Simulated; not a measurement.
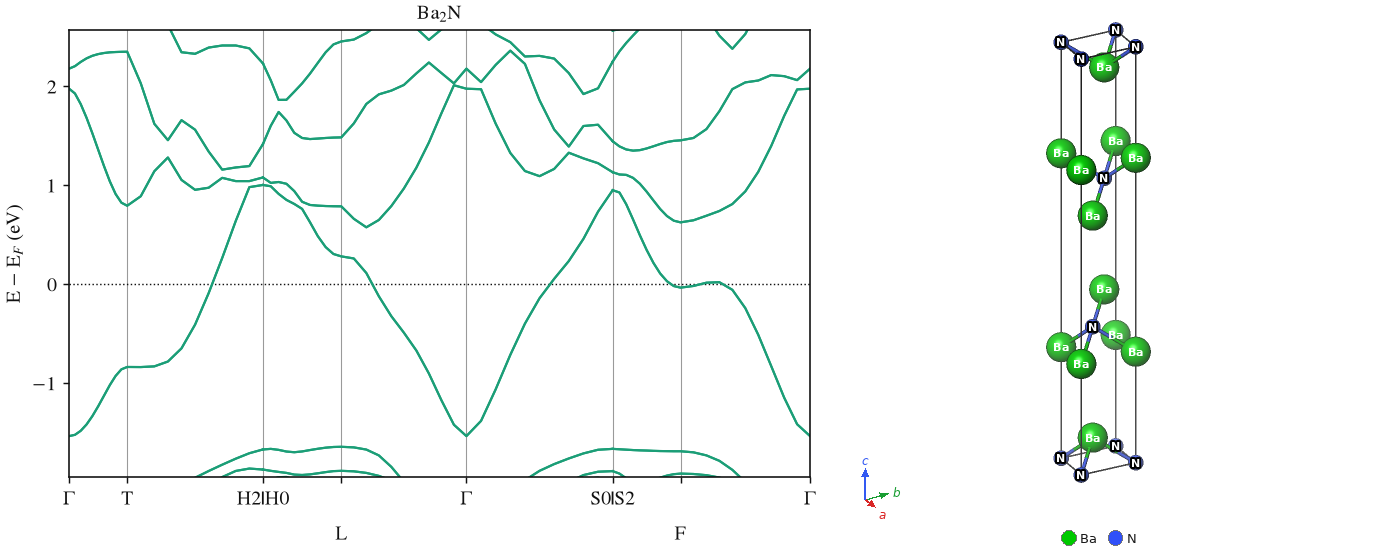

Band structure, beside the structure. Energies are counted from the Fermi level.

Input of the run:

```
crystal:
  lattice:
    - [1.995398932, 1.1520441106, 7.3596693999]
    - [-1.995398932, 1.1520441106, 7.3596693999]
    - [0.0, -2.304088221, 7.3596693999]
  atoms:
    - { symbol: Ba, position: [0.2669, 0.2669, 0.2669] }
    - { symbol: Ba, position: [0.7331, 0.7331, 0.7331] }
    - { symbol: "N", position: [0.0, 0.0, 0.0] }
basis:
  ecutwfc: 500
  ecutrho_ratio: 4
kpoints:
  mp_grid: { grid: [8, 8, 8] }
  band_path:
    path:
      - [[0.0, 0.0, 0.0], [0.5, 0.5, 0.5], [0.81699791, 0.18300209, 0.5]]
      - [[0.5, -0.18300209, 0.18300209], [0.5, 0.0, 0.0], [0.0, 0.0, 0.0], [0.34150104, -0.34150104, 0.0]]
      - [[0.65849896, 0.0, 0.34150104], [0.5, 0.0, 0.5], [0.0, 0.0, 0.0]]
    npoints: 10
hamiltonian:
  xc: r2scan
scf:
  occupations: { method: gaussian, width: 0.05 }
output:
  forces: true
  stress: true
  eigenvalues: true
  populations: true
  eigenstates:
    nscf_kmesh: { grid: [12, 12, 12] }
    de_dk: true
    e_range: [-2.5, 2.5]
  write_density: true
  write_potential: true
  elf: true
  volumetric_format: npy
magnetization:
  noncollinear: true
  spin_orbit: true
```

Launched with:
```bash
dft run input.yaml --threads 4 --pin off --max-ram 9216MiB --backend cpu --events-out ev --progress --plain --runs-dir out
```

Question: Does this material conduct, going by its bands?

Answer: A metal: 2 spinor bands cross the Fermi level along this path (the two partners of a degenerate pair count as two).

Question: Which levels at Γ lie nearest to the Fermi level?

Answer: At Γ the nearest levels lie 1.54 eV below and 1.97 eV above the Fermi level.

The r2SCAN single point with spin-orbit coupling behind this (3 atoms in its input) took 1.7 min on 4 threads of Arm Neoverse V2, with a peak memory of 1.4 GiB. The host was shared with other jobs. The program was a development build.
